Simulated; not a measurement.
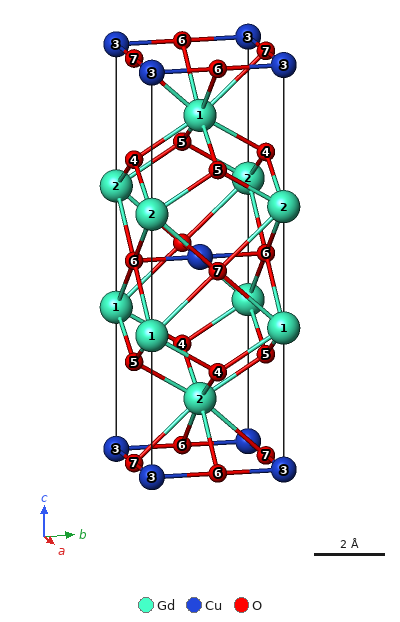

The input geometry (ball-and-stick view of the cell 2 times as large as that of the calculation, set on its symmetry axes, seen slightly off an axis; atoms are numbered from 1 in the order of the input). An atom can appear more than once, as a periodic image.

**Single-point calculation of Gd2CuO4 (part 1 of 2)**

- system: Gd2CuO4 (I4/mmm, 7 atoms in the cell)
- method: DFT PBE, scalar-relativistic, plane waves, PAW, spin-polarised

The structure derives from an entry of the Crystallography Open Database. Figures and captions count atoms from 1; the log counts them from 0 in places.

**What the program printed**
```
basis.fft_grid_basis auto: the FFT boxes are laid along the combinations [[1, 0, 1], [0, 1, 1], [0, 0, 1]] of the cell's own vectors, 3.903, 3.903 and 6.531 Å long. The dense box has 27×27×45 points. Along the cell's own vectors, as sized, it would have 45×45×45, 2.78 times as many. Of the 16 symmetry operations that the crystal satisfies within crystal.symmetry.tolerance (time reversal apart; of a slab, those that keep its plane) the dense box along the cell's own vectors carries 16, and the one as laid loses 12 of those. basis.fft_grid_basis: typed keeps the cell's own vectors: state it where this run's energies or levels are differenced outside the engine with another run's, or held beside a run that keeps those vectors.
Gd: projections on atomic orbitals take those of the free atom [Kr 4d10] 4f7 5s2 5p6 5d1 6s2, of charge +0.00 (hamiltonian.pseudopotentials.projection_atoms); the dataset's partial waves leave at most 2.5e-4 of an orbital's norm unspanned inside its sphere
Engine: dft, aarch64-unknown-linux-gnu
Pseudopotentials: kind: paw
Pseudopotential: Gd, paw, valence charge 18, recommended cutoff 420 eV (normal), Gd.paw
Pseudopotential: Cu, paw, valence charge 19, recommended cutoff 420 eV (normal), Cu.paw
Pseudopotential: O, paw, valence charge 6, recommended cutoff 420 eV (normal), O.paw
Functional definition: PBE
  parameter kappa = 0.804
  parameter beta = 0.06672455060314922
  exchange = pbe_x(kappa = kappa, mu = beta*pi^2/3)
  correlation = pbe_c(beta = beta)
Crystal: 7 atoms, lattice volume = 90.172 Å³
Basis set: ecut = 420 eV, 1783 PW (Γ), FFT grids on a1+a3, a2+a3, a3, exchange–correlation on 54×54×90 points (8 copies of the dense FFT grid, shifted against one another)
Bands: 57, of which v1, the nominal top of the filled ones, is band 40 counted from 1 (39 counted from 0)
Symmetry: 16 space group operations
Space group: I4/mmm (ITA 139), of the structure as read, at distance tolerance 4.5e-5 Å
Magnetic group: BNS 139.531 (UNI 1191), of the structure as read, at distance tolerance 4.5e-5 Å
k-points: 30 of 216
Non-local potential: Gd, projectors of the file, l = 0: 3, l = 1: 2, l = 2: 2, l = 3: 3
Non-local potential: Cu, projectors of the file, l = 0: 3, l = 1: 2, l = 2: 3, l = 3: 1
Non-local potential: O, projectors of the file, l = 0: 2, l = 1: 2, l = 2: 1
PAW form: soft (Blöchl's): semilocal exchange-correlation on the pseudo side does not see the compensation charge
PAW one-centre angular grid: Gd, 590 points (default); XC on 64 Gauss nodes
PAW one-centre angular grid: Cu, 590 points (default); XC on 64 Gauss nodes
PAW one-centre angular grid: O, 110 points (default); XC on 64 Gauss nodes
Initial density: superposition of atomic densities (chi_scale 0.1, normalization cell, long waves kept (reshape's long-wave potential 0.03 eV rms))
Starting moments: Σ|m| = 15 μB on 3 of 7 sites
Initial wavefunctions: pseudopotential atomic-orbital guess
Functional: x = pbe(κ = 0.804, μ = 0.2195149727645171), c = pbe(β = 0.06672455060314922)
SCF iter   1: F=—  HF=-27591.370906 eV  |F-HF|=—  |Δ(HF+E_count)|=         —  Δρ=6.93e-1 (↑5.57e-1 ↓6.93e-1)  dr2=1.53e3  dr2_m=2.96e1  M=3.368 μB ∫|m|=3.404 μB  β_m=0.30  ethr=3.10e-3  ⟨swp⟩=5.8  Hψ=11060  notcnv=0  defer=3
preconditioner: auto → Kerker (q_TF=auto, 2.669 Å⁻¹)  [metal: Δε(μ)=0.010 eV  Ē_g=11.912 eV  σ=0.100 eV  W_gap=0.05  n_scr=32 (ndim 8)  ℏωp=32.0 eV  f_vac=0.000  D(μ)=13.35/eV (n_scr^D=220)]
spin=Collinear: Kerker preconditioning applied to the charge; magnetization (m = ρ↑ − ρ↓) channel mixes plain (no charge-response kernel on spin).
SCF iter   2: F=—  HF=-27759.432704 eV  |F-HF|=—  |Δ(HF+E_count)|=    1.68e2  Δρ=7.61e-1 (↑7.61e-1 ↓4.73e-1)  dr2=1.18e3  dr2_m=3.01e1  M=2.199 μB ∫|m|=2.256 μB  β_m=0.30  ethr=3.10e-3  ⟨swp⟩=11.6  Hψ=15239  notcnv=1  defer=491
SCF iter   3: F=—  HF=-27580.798673 eV  |F-HF|=—  |Δ(HF+E_count)|=    1.79e2  Δρ=3.95e-1 (↑2.65e-1 ↓3.95e-1)  dr2=6.55e1  dr2_m=6.84e1  M=13.000 μB ∫|m|=13.220 μB  β_m=0.30  ethr=3.10e-3  ⟨swp⟩=6.3  Hψ=11899  notcnv=1  defer=527
SCF iter   4: F=—  HF=-27569.333746 eV  |F-HF|=—  |Δ(HF+E_count)|=    1.15e1  Δρ=2.92e-1 (↑1.81e-1 ↓2.92e-1)  dr2=3.75e1  dr2_m=3.62e1  M=13.000 μB ∫|m|=13.322 μB  β_m=0.30  ethr=3.10e-3  ⟨swp⟩=4.2  Hψ=9059  notcnv=0  defer=384
SCF iter   5: F=—  HF=-27565.606185 eV  |F-HF|=—  |Δ(HF+E_count)|=    3.73e0  Δρ=1.92e-1 (↑1.68e-1 ↓1.92e-1)  dr2=1.30e0  dr2_m=2.63e1  M=14.135 μB ∫|m|=14.137 μB  β_m=0.30  ethr=3.10e-3  ⟨swp⟩=4.0  Hψ=9158  notcnv=0  defer=395
SCF iter   6: F=—  HF=-27566.410727 eV  |F-HF|=—  |Δ(HF+E_count)|=   8.05e-1  Δρ=1.32e-1 (↑1.26e-1 ↓1.32e-1)  dr2=3.63e-1  dr2_m=1.37e1  M=14.133 μB ∫|m|=14.134 μB  β_m=0.30  ethr=1.65e-3  ⟨swp⟩=2.9  Hψ=7495  notcnv=0  defer=397
SCF iter   7: F=—  HF=-27566.903391 eV  |F-HF|=—  |Δ(HF+E_count)|=   4.93e-1  Δρ=9.60e-2 (↑9.60e-2 ↓9.54e-2)  dr2=1.56e-1  dr2_m=7.50e0  M=14.144 μB ∫|m|=14.146 μB  β_m=0.30  ethr=4.59e-4  ⟨swp⟩=2.3  Hψ=6981  notcnv=0  defer=394
Mixer restart at iter 7: flushing history
spin-set hold released at iteration 7 (site moments contracting): the magnetisation degrees of freedom join the quasi-Newton model from the next iteration; the mixer history was flushed
SCF iter   8: F=—  HF=-27567.309533 eV  |F-HF|=—  |Δ(HF+E_count)|=   4.06e-1  Δρ=6.91e-2 (↑6.68e-2 ↓6.91e-2)  dr2=7.86e-2  dr2_m=3.79e0  M=14.147 μB ∫|m|=14.148 μB  β_m=0.65  ethr=1.98e-4  ⟨swp⟩=2.6  Hψ=5617  notcnv=0  defer=394
SCF iter   9: F=—  HF=-27567.815763 eV  |F-HF|=—  |Δ(HF+E_count)|=   5.06e-1  Δρ=1.22e-2 (↑1.11e-2 ↓1.22e-2)  dr2=3.16e-1  dr2_m=2.32e-3  M=14.159 μB ∫|m|=14.160 μB  β_m=0.51  ethr=9.95e-5  ⟨swp⟩=3.1  Hψ=6629  notcnv=0  defer=394
SCF iter  10: F=—  HF=-27567.741783 eV  |F-HF|=—  |Δ(HF+E_count)|=   7.40e-2  Δρ=1.70e-3 (↑1.25e-3 ↓1.70e-3)  dr2=1.16e-2  dr2_m=2.25e-4  M=14.157 μB ∫|m|=14.159 μB  β_m=0.52  ethr=9.95e-5  ⟨swp⟩=2.8  Hψ=7328  notcnv=0  defer=378
SCF iter  11: F=—  HF=-27567.738702 eV  |F-HF|=—  |Δ(HF+E_count)|=   3.08e-3  Δρ=1.25e-3 (↑1.16e-3 ↓1.25e-3)  dr2=1.08e-2  dr2_m=8.65e-5  M=14.159 μB ∫|m|=14.160 μB  β_m=0.55  ethr=1.47e-5  ⟨swp⟩=2.0  Hψ=5909  notcnv=0  defer=378
SCF iter  12: F=—  HF=-27567.737747 eV  |F-HF|=—  |Δ(HF+E_count)|=   9.55e-4  Δρ=6.43e-4 (↑5.25e-4 ↓6.43e-4)  dr2=4.55e-3  dr2_m=3.56e-5  M=14.159 μB ∫|m|=14.160 μB  β_m=0.77  ethr=1.37e-5  ⟨swp⟩=1.5  Hψ=3170  notcnv=0  defer=378
SCF iter  13: F=—  HF=-27567.737372 eV  |F-HF|=—  |Δ(HF+E_count)|=   3.74e-4  Δρ=4.56e-4 (↑4.34e-4 ↓4.56e-4)  dr2=1.66e-3  dr2_m=4.02e-6  M=14.159 μB ∫|m|=14.160 μB  β_m=0.89  ethr=5.76e-6  ⟨swp⟩=2.3  Hψ=4376  notcnv=0  defer=378
SCF iter  14: F=—  HF=-27567.736957 eV  |F-HF|=—  |Δ(HF+E_count)|=   4.15e-4  Δρ=3.09e-4 (↑2.86e-4 ↓3.09e-4)  dr2=4.56e-4  dr2_m=7.51e-7  M=14.160 μB ∫|m|=14.161 μB  β_m=0.94  ethr=2.10e-6  ⟨swp⟩=2.1  Hψ=4627  notcnv=0  defer=378
SCF iter  15: F=—  HF=-27567.736890 eV  |F-HF|=—  |Δ(HF+E_count)|=   6.73e-5  Δρ=2.09e-4 (↑1.83e-4 ↓2.09e-4)  dr2=1.10e-4  dr2_m=8.79e-7  M=14.160 μB ∫|m|=14.161 μB  β_m=0.93  ethr=5.77e-7  ⟨swp⟩=2.0  Hψ=4504  notcnv=0  defer=378
SCF iter  16: F=—  HF=-27567.736856 eV  |F-HF|=—  |Δ(HF+E_count)|=   3.34e-5  Δρ=3.80e-5 (↑3.61e-5 ↓3.80e-5)  dr2=4.69e-6  dr2_m=1.80e-7  M=14.160 μB ∫|m|=14.161 μB  β_m=0.96  ethr=1.39e-7  ⟨swp⟩=2.0  Hψ=4843  notcnv=0  defer=378
SCF iter  17: F=—  HF=-27567.736870 eV  |F-HF|=—  |Δ(HF+E_count)|=   1.37e-5  Δρ=1.56e-5 (↑1.42e-5 ↓1.56e-5)  dr2=9.34e-7  dr2_m=7.08e-9  M=14.159 μB ∫|m|=14.161 μB  β_m=0.97  ethr=5.93e-9  ⟨swp⟩=2.0  Hψ=5285  notcnv=0  defer=378
SCF iter  18: F=—  HF=-27567.736870 eV  |F-HF|=—  |Δ(HF+E_count)|=   1.56e-7  Δρ=1.13e-5 (↑1.13e-5 ↓1.05e-5)  dr2=3.63e-7  dr2_m=2.58e-9  M=14.159 μB ∫|m|=14.161 μB  β_m=0.88  ethr=1.18e-9  ⟨swp⟩=2.0  Hψ=5191  notcnv=0  defer=378
SCF iter  19: F=—  HF=-27567.736870 eV  |F-HF|=—  |Δ(HF+E_count)|=   2.80e-8  Δρ=5.97e-6 (↑4.92e-6 ↓5.97e-6)  dr2=1.16e-7  dr2_m=1.05e-9  M=14.159 μB ∫|m|=14.161 μB  β_m=0.93  ethr=4.59e-10  ⟨swp⟩=2.0  Hψ=4819  notcnv=0  defer=378
SCF iter  20: F=—  HF=-27567.736870 eV  |F-HF|=—  |Δ(HF+E_count)|=   3.71e-8  Δρ=8.56e-6 (↑7.40e-6 ↓8.56e-6)  dr2=1.67e-7  dr2_m=3.51e-10  M=14.159 μB ∫|m|=14.161 μB  β_m=0.71  ethr=1.27e-10  ⟨swp⟩=13.4  Hψ=19017  notcnv=0
SCF iter  21: F=-27567.736870 eV  HF=-27567.736870 eV  |F-HF|=5.07e-9  |Δ(HF+E_count)|=   3.21e-8  Δρ=1.23e-6 (↑1.23e-6 ↓8.07e-7)  dr2=4.60e-9  dr2_m=1.77e-10  M=14.159 μB ∫|m|=14.161 μB  ethr=1.27e-10  ⟨swp⟩=2.5  Hψ=11568  notcnv=0
SCF 1 converged in 21 iterations: F = -27567.736870 eV  dr2 = 4.60e-9
  greatest PAW one-centre occupation: 1.000 electrons in one spin orbital (limit 2), on the Cu atom at site 2 (counted from 0), in its partial waves of l = 0
```

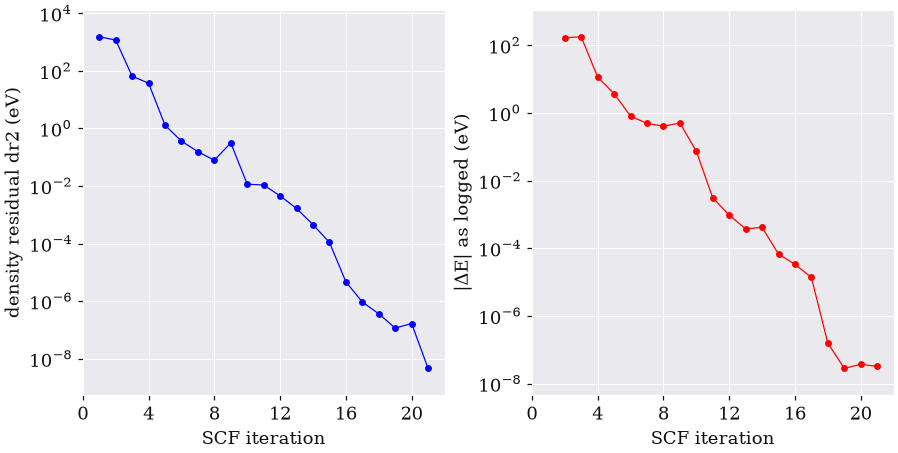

Convergence of the self-consistent field: density residual dr2 and size of the energy change against the SCF iteration. The residual comes down, with one marked jump up, by a factor of about 4, at step 9.

```
SCF converged after 21 iterations
Magnetization: 14.1594 μB (46.5797 up, 32.4203 down)
Absolute magnetization: 14.1596 μB (∫|ρ↑−ρ↓|, with the PAW one-centre terms)
Spin contamination: 0.0146 ħ² per cell (⟨S²⟩ above its minimum at these occupations)
Per-site moments (μB) at R_I (Å): [(6.784210844645017, 0.9415370966304208), (6.784210844645014, 0.9415370966304208), (0.10295603962453669, 0.804978037875), (0.01755773803023465, 0.9415370966304208), (0.017557738030234856, 0.9415370966304208), (0.033442684451355835, 0.804978037875), (0.033442684451355655, 0.804978037875)]
Free energy (F): -27567.736870 eV
Harris-Foulkes:  -27567.736870 eV  (|F-HF|=5.07e-9)
Internal energy: -27567.728602 eV  (E = F + TS)
E sigma→0 (E₀):  -27567.732736 eV
Entropy (-TS):   -0.008268 eV (-1.181 meV/atom)
Fermi energy:    12.512798 eV
--- Per-component energies (eV) ---
  E_band       = -312.307461
  E_kinetic    = 1808.409218
  E_local      = -9720.882194  (includes V_loc(G=0)·N_el)
  E_nonlocal   = 1159.548677
  E_hartree    = 4120.728828
  E_xc         = -855.013771
  E_vxc        = -1003.005574  (∫ρ·V_xc dr)
  E_paw        = -15191.667657  (= ΣΔE_a)
  E_vpaw       = -797.847348  (= ΣTr[D̂ρ^β])
  E_aug_tail   = 0.010100  (compensation charges beyond the density's cutoff)
  E_ewald      = -8888.861803
  E_smearing   = -0.008268  (= −TS)
  E_closure    = -0.000000  (closes the sum)
  Σ components = -27567.736870   (vs F -27567.736870, Δ=0.00e0)
--- Forces (eV/Å), atoms counted from 1 ---
  atom   1  Gd     0.00000000     0.00000000    -0.17003560
  atom   2  Gd     0.00000000     0.00000000     0.17003560
  atom   3  Cu    -0.00000000     0.00000000     0.00000000
  atom   4  O      0.00000000     0.00000000     0.00000000
  atom   5  O      0.00000000     0.00000000     0.00000000
  atom   6  O      0.00000000     0.00000000    -0.00000000
  atom   7  O      0.00000000    -0.00000000    -0.00000000
  max |Σ_I F_I| component: 5.55e-17 eV/Å
--- Stress (GPa, compression-positive) ---
        1.054298       0.000000       0.000000
        0.000000       1.054298       0.000000
        0.000000      -0.000000       2.687179
  P = ⅓ Tr σ = 1.5986 GPa (15.986 kbar)
```

Timing: the PBE single point behind this (7 atoms in its input) took 7.4 s on 8 threads of Arm Neoverse V1, with a peak memory of 0.7 GiB. Launch command: `dft run input.yaml --threads 8 --pin off --max-ram 14336MiB --backend cpu --events-out ev --progress --plain --runs-dir out`. The host was shared, and the program was a development build.
